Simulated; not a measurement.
**Hg: a line through an energy map**

Aim: follow the energy of Hg (P6_3/mmc, No. 194; 2 atoms in the cell) along one coordinate, c/a of the conventional cell, with the other held at volume per atom = 20.47 Å³.

Method: DFT PBEsol+D3(BJ), scalar-relativistic, plane waves, PAW.

40 further runs of the same task are left out: 40 set aside as unsound or not needed.

## (1) The starting structure

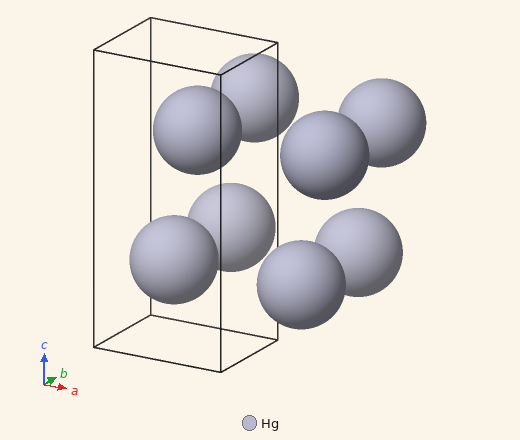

Start, viewed slightly off an axis; mercury light grey. 2×2×1 cells are drawn.

Coordinates:

```cif
data_structure
_symmetry_space_group_name_H-M 'P6_3/mmc'
_symmetry_Int_Tables_number 194
_cell_length_a 3.1541
_cell_length_b 3.1541
_cell_length_c 5.0554
_cell_angle_alpha 90.000
_cell_angle_beta 90.000
_cell_angle_gamma 120.000
_cell_volume 43.55
loop_
_atom_site_label
_atom_site_type_symbol
_atom_site_symmetry_multiplicity
_atom_site_Wyckoff_symbol
_atom_site_fract_x
_atom_site_fract_y
_atom_site_fract_z
_atom_site_occupancy
Hg1 Hg 2 c 0.66667 0.33333 0.75000 1
```

It goes back to an entry of the Materials Project, which need not be the stable form.

This cell was relaxed beforehand with the same method: volume 21.78 Å³/atom, gap on the mesh none (metal).

## (2) What is varied

The energy is mapped over volume and the cell's shape.

The axes are (1) volume per atom: 9 values from 20.04 to 23.52 Å³; (2) c/a of the conventional cell: 9 values from 1.479 to 1.737.

Nothing else is relaxed (symmetry fixes all fractional coordinates). Energies count from the relaxed crystal. Points are written as (first, second).

## (3) Point (20.47 Å³, 1.479)

input.yaml

```yaml
crystal:
  lattice:
    - [3.1733671117, 0.0, 0.0]
    - [-1.5866835558, 2.7482165342, 0.0]
    - [0.0, 0.0, 4.6943619683]
  atoms:
    - { symbol: Hg, position: [0.6666666667, 0.3333333333, 0.75] }
    - { symbol: Hg, position: [0.3333333333, 0.6666666667, 0.25] }
basis:
  ecutwfc: 420
kpoints:
  mp_grid: { grid: [18, 18, 10] }
hamiltonian:
  xc: pbesol
  dispersion: d3bj
scf:
  occupations: { method: gaussian, width: 0.15 }
output:
  forces: true
  stress: true
  eigenvalues: true
```

Run with:

```
> dft run input.yaml --threads 1 --pin off --max-ram 2048MiB --backend cpu --events-out ev --progress --plain --runs-dir out
```

The program printed, cut to the lines that bear on the results:

```text
Warning: RAYON_NUM_THREADS=1 ignored (pool sized by the plan → 1); use --threads N
[...]
Pseudopotentials: kind: paw
Pseudopotential: Hg, paw, valence charge 20, recommended cutoff 420 eV (normal), Hg.paw
Functional definition: PBEsol
[...]
Crystal: 2 atoms, lattice volume = 40.940 Å³
Basis set: ecut = 420 eV, 795 PW (Γ), exchange–correlation on 48×48×64 points (8 copies of the dense FFT grid, shifted against one another)
Bands: 24, of which v1, the nominal top of the filled ones, is band 20 counted from 1 (19 counted from 0)
Symmetry: 24 space group operations
Space group: P63/mmc (ITA 194), of the structure as read, at distance tolerance 3.4e-5 Å
k-points: 222 of 3240
[...]
SCF iter   1: F=—  HF=-27336.827075 eV  |F-HF|=—  |Δ(HF+E_count)|=         —  Δρ=3.69e-3  dr2=3.63e-3  ethr=1.77e-3  ⟨swp⟩=4.9  Hψ=19737  notcnv=0
[...]
SCF iter   6: F=-27336.827040 eV  HF=-27336.827040 eV  |F-HF|=4.16e-9  |Δ(HF+E_count)|=   2.58e-8  Δρ=4.16e-6  dr2=9.20e-9  ethr=2.50e-10  ⟨swp⟩=4.0  Hψ=17336  notcnv=0
[...]
SCF converged after 6 iterations
Free energy (F): -27336.827040 eV
[...]
E sigma→0 (E₀):  -27336.823226 eV
Entropy (-TS):   -0.007627 eV (-3.813 meV/atom)
Fermi energy:    17.872744 eV
[...]
--- Forces (eV/Å), atoms counted from 1 ---
  atom   1  Hg    -0.00000000    -0.00000000     0.00000000
  atom   2  Hg     0.00000000     0.00000000     0.00000000
[...]
--- Stress (GPa, compression-positive) ---
        4.709376      -0.000000       0.000000
       -0.000000       4.709376       0.000000
        0.000000       0.000000       4.570437
  P = ⅓ Tr σ = 4.6631 GPa (46.631 kbar)
--- Band table (eV; the first three rows and the last of 222) ---
  k-point 0: bands = ["-97.4373", "-97.4328", "-45.8886", "-45.8111", "-45.8111", "-45.7940", "-45.7909", "-45.7909", "7.3713", "8.9430", "10.3185", "10.3185", "10.4741", "10.4741", "10.5764", "10.5764", "10.5812", "11.7209", "11.7209", "16.0378", "17.7386", "29.7527", "29.9373", "29.9373"]
[...]
```

It took 2.3 s on 1 thread of AMD EPYC 9R45 (Zen 5), shared host; peak memory 0.48 GiB.

On the map this point reads 19.5 meV/atom.

## (4) The run at (20.47 Å³, 1.509)

input.yaml, as its differences from that of step 3:

```diff
@@ -2,5 +2,5 @@
   lattice:
-    - [3.1733671117, 0.0, 0.0]
-    - [-1.5866835558, 2.7482165342, 0.0]
-    - [0.0, 0.0, 4.6943619683]
+    - [3.1522008238, 0.0, 0.0]
+    - [-1.5761004119, 2.7298859912, 0.0]
+    - [0.0, 0.0, 4.7576167033]
   atoms:
```

Run with:

```
> dft run input.yaml --threads 1 --pin off --max-ram 2048MiB --backend cpu --events-out ev --progress --plain --runs-dir out
```

The program printed, cut to the lines that bear on the results:

```text
[...]
SCF converged after 6 iterations
Free energy (F): -27336.827554 eV
[...]
E sigma→0 (E₀):  -27336.822957 eV
Entropy (-TS):   -0.009194 eV (-4.597 meV/atom)
Fermi energy:    17.836349 eV
[...]
--- Forces (eV/Å), atoms counted from 1 ---
  atom   1  Hg     0.00000000     0.00000000     0.00000000
  atom   2  Hg    -0.00000000    -0.00000000     0.00000000
[...]
--- Stress (GPa, compression-positive) ---
        4.389021      -0.000000       0.000000
        0.000000       4.389021       0.000000
        0.000000       0.000000       4.863796
  P = ⅓ Tr σ = 4.5473 GPa (45.473 kbar)
--- Band table (eV; the first three rows and the last of 222) ---
  k-point 0: bands = ["-97.4295", "-97.4255", "-45.8749", "-45.8029", "-45.8029", "-45.7856", "-45.7848", "-45.7848", "7.3778", "8.9353", "10.3226", "10.3226", "10.5107", "10.5425", "10.5425", "10.5657", "10.5657", "11.7155", "11.7155", "15.8982", "17.4758", "29.8757", "30.2229", "30.2229"]
[...]
```

Wall time 2.9 s (1 thread of AMD EPYC 9R45 (Zen 5), shared host); peak memory 0.48 GiB.

That is 19.2 meV/atom from the zero.

## (5) Point (20.47 Å³, 1.540)

input.yaml, as its differences from that of step 4:

```diff
@@ -2,5 +2,5 @@
   lattice:
-    - [3.1522008238, 0.0, 0.0]
-    - [-1.5761004119, 2.7298859912, 0.0]
-    - [0.0, 0.0, 4.7576167033]
+    - [3.131249187, 0.0, 0.0]
+    - [-1.5656245935, 2.7117413415, 0.0]
+    - [0.0, 0.0, 4.8214974981]
   atoms:
```

Run with:

```
> dft run input.yaml --threads 1 --pin off --max-ram 2048MiB --backend cpu --events-out ev --progress --plain --runs-dir out
```

The program printed, cut to the lines that bear on the results:

```text
[...]
SCF converged after 6 iterations
Free energy (F): -27336.830003 eV
[...]
E sigma→0 (E₀):  -27336.825408 eV
Entropy (-TS):   -0.009190 eV (-4.595 meV/atom)
Fermi energy:    17.825966 eV
[...]
--- Forces (eV/Å), atoms counted from 1 ---
  atom   1  Hg     0.00000000    -0.00000000     0.00000000
  atom   2  Hg     0.00000000     0.00000000     0.00000000
[...]
--- Stress (GPa, compression-positive) ---
        4.129557      -0.000000       0.000000
        0.000000       4.129557       0.000000
        0.000000       0.000000       4.982081
  P = ⅓ Tr σ = 4.4137 GPa (44.137 kbar)
--- Band table (eV; the first three rows and the last of 222) ---
  k-point 0: bands = ["-97.4241", "-97.4204", "-45.8639", "-45.7965", "-45.7965", "-45.7805", "-45.7805", "-45.7800", "7.3833", "8.9215", "10.3244", "10.3244", "10.4390", "10.5528", "10.5528", "10.6090", "10.6090", "11.7094", "11.7094", "15.7654", "17.2186", "29.9990", "30.5118", "30.5118"]
[...]
```

Wall time 2.4 s (1 thread of AMD EPYC 9R45 (Zen 5), shared host); peak memory 0.49 GiB.

Energy on the map's scale: 18.0 meV/atom.

## (6) Changing settings: mp_grid.grid [27, 27, 15], mixing.algorithm anderson, mixing.beta 0.7

input.yaml, as its differences from that of step 5:

```diff
@@ -11,3 +11,3 @@
 kpoints:
-  mp_grid: { grid: [18, 18, 10] }
+  mp_grid: { grid: [27, 27, 15] }
 hamiltonian:
@@ -17,5 +17,6 @@
   occupations: { method: gaussian, width: 0.15 }
+  mixing: { algorithm: anderson, beta: 0.7 }
 output:
   forces: true
+  eigenvalues: true
   stress: true
-  eigenvalues: true
```

Run with:

```
> dft run input.yaml --threads 1 --pin off --max-ram 2048MiB --backend cpu --events-out ev --progress --plain --runs-dir out
```

The program printed, cut to the lines that bear on the results:

```text
Warning: RAYON_NUM_THREADS=1 ignored (pool sized by the plan → 1); use --threads N
[...]
Pseudopotentials: kind: paw
Pseudopotential: Hg, paw, valence charge 20, recommended cutoff 420 eV (normal), Hg.paw
Functional definition: PBEsol
[...]
Crystal: 2 atoms, lattice volume = 40.940 Å³
Basis set: ecut = 420 eV, 797 PW (Γ), exchange–correlation on 48×48×72 points (8 copies of the dense FFT grid, shifted against one another)
Bands: 24, of which v1, the nominal top of the filled ones, is band 20 counted from 1 (19 counted from 0)
Symmetry: 24 space group operations
Space group: P63/mmc (ITA 194), of the structure as read, at distance tolerance 3.4e-5 Å
k-points: 600 of 10935
[...]
SCF iter   1: F=—  HF=-27336.827750 eV  |F-HF|=—  |Δ(HF+E_count)|=         —  Δρ=3.71e-3  dr2=3.65e-3  ethr=1.77e-3  ⟨swp⟩=4.9  Hψ=53304  notcnv=0
[...]
SCF iter   6: F=-27336.827701 eV  HF=-27336.827701 eV  |F-HF|=2.17e-8  |Δ(HF+E_count)|=   7.36e-8  Δρ=1.43e-5  dr2=5.65e-8  ethr=2.50e-10  ⟨swp⟩=4.0  Hψ=48161  notcnv=0
[...]
SCF converged after 6 iterations
Stability not checked: this state was not tested for a lower state beside it, because the mixer in use, unlike msr1, does not test its closes by its own steps (another_mixer; see scf.mixing.algorithm and scf.lower_state_search)
Free energy (F): -27336.827701 eV
[...]
E sigma→0 (E₀):  -27336.823355 eV
Entropy (-TS):   -0.008692 eV (-4.346 meV/atom)
Fermi energy:    17.826356 eV
[...]
--- Forces (eV/Å), atoms counted from 1 ---
  atom   1  Hg    -0.00000000    -0.00000000     0.00000000
  atom   2  Hg    -0.00000000     0.00000000     0.00000000
[...]
--- Stress (GPa, compression-positive) ---
        4.419642       0.000000       0.000000
       -0.000000       4.419642       0.000000
        0.000000       0.000000       4.584333
  P = ⅓ Tr σ = 4.4745 GPa (44.745 kbar)
--- Band table (eV; the first three rows and the last of 600) ---
[... band rows left out ...]
[...]
```

Run time: 8.2 s. Hardware: 1 thread of AMD EPYC 9R45 (Zen 5), shared host; peak memory 0.68 GiB.

```
    run     ending  energy change  pressure (GPa)  gap (eV)  force (eV/Å)  cycles   time
 step 5  converged              0             4.4      0.00          0.00       6  2.4 s
variant  converged  +1.2 meV/atom             4.5      0.00          0.00       6  8.2 s
```

Changing the k-point mesh and mixing moves the energy by +1.2 meV/atom. Sampling errors of the energy have no fixed sign. Of the settings changed, the mesh is the one that moves energies this far. Cost: 8.2 s against 2.4 s.

## (7) Grid point (20.47 Å³, 1.571)

input.yaml, as its differences from that of step 5:

```diff
@@ -2,5 +2,5 @@
   lattice:
-    - [3.131249187, 0.0, 0.0]
-    - [-1.5656245935, 2.7117413415, 0.0]
-    - [0.0, 0.0, 4.8214974981]
+    - [3.1103815982, 0.0, 0.0]
+    - [-1.5551907991, 2.6936694795, 0.0]
+    - [0.0, 0.0, 4.8864094908]
   atoms:
```

Run with:

```
> dft run input.yaml --threads 1 --pin off --max-ram 2048MiB --backend cpu --events-out ev --progress --plain --runs-dir out
```

The program printed, cut to the lines that bear on the results:

```text
Warning: RAYON_NUM_THREADS=1 ignored (pool sized by the plan → 1); use --threads N
[...]
Pseudopotentials: kind: paw
Pseudopotential: Hg, paw, valence charge 20, recommended cutoff 420 eV (normal), Hg.paw
Functional definition: PBEsol
[...]
Crystal: 2 atoms, lattice volume = 40.940 Å³
Basis set: ecut = 420 eV, 797 PW (Γ), exchange–correlation on 48×48×72 points (8 copies of the dense FFT grid, shifted against one another)
Bands: 24, of which v1, the nominal top of the filled ones, is band 20 counted from 1 (19 counted from 0)
Symmetry: 24 space group operations
Space group: P63/mmc (ITA 194), of the structure as read, at distance tolerance 3.4e-5 Å
k-points: 222 of 3240
[...]
SCF iter   1: F=—  HF=-27336.832791 eV  |F-HF|=—  |Δ(HF+E_count)|=         —  Δρ=3.73e-3  dr2=3.88e-3  ethr=1.77e-3  ⟨swp⟩=4.9  Hψ=19613  notcnv=0
[...]
SCF iter   6: F=-27336.832649 eV  HF=-27336.832649 eV  |F-HF|=2.88e-9  |Δ(HF+E_count)|=   1.61e-8  Δρ=4.18e-6  dr2=8.81e-9  ethr=2.50e-10  ⟨swp⟩=3.9  Hψ=16538  notcnv=0
[...]
SCF converged after 6 iterations
Free energy (F): -27336.832649 eV
[...]
E sigma→0 (E₀):  -27336.828409 eV
Entropy (-TS):   -0.008480 eV (-4.240 meV/atom)
Fermi energy:    17.822042 eV
[...]
--- Forces (eV/Å), atoms counted from 1 ---
  atom   1  Hg     0.00000000     0.00000000     0.00000000
  atom   2  Hg    -0.00000000    -0.00000000    -0.00000000
[...]
--- Stress (GPa, compression-positive) ---
        4.081800      -0.000000       0.000000
       -0.000000       4.081800       0.000000
        0.000000       0.000000       4.687234
  P = ⅓ Tr σ = 4.2836 GPa (42.836 kbar)
--- Band table (eV; the first three rows and the last of 222) ---
  k-point 0: bands = ["-97.4209", "-97.4176", "-45.8562", "-45.7918", "-45.7918", "-45.7776", "-45.7776", "-45.7776", "7.3876", "8.9012", "10.3243", "10.3243", "10.3657", "10.5381", "10.5381", "10.6736", "10.6736", "11.7026", "11.7026", "15.6383", "16.9653", "30.1233", "30.8056", "30.8056"]
[...]
```

Run time: 2.5 s. Hardware: 1 thread of AMD EPYC 9R45 (Zen 5), shared host; peak memory 0.5 GiB.

On the map this point reads 16.7 meV/atom.

[end of part 1 of 2]
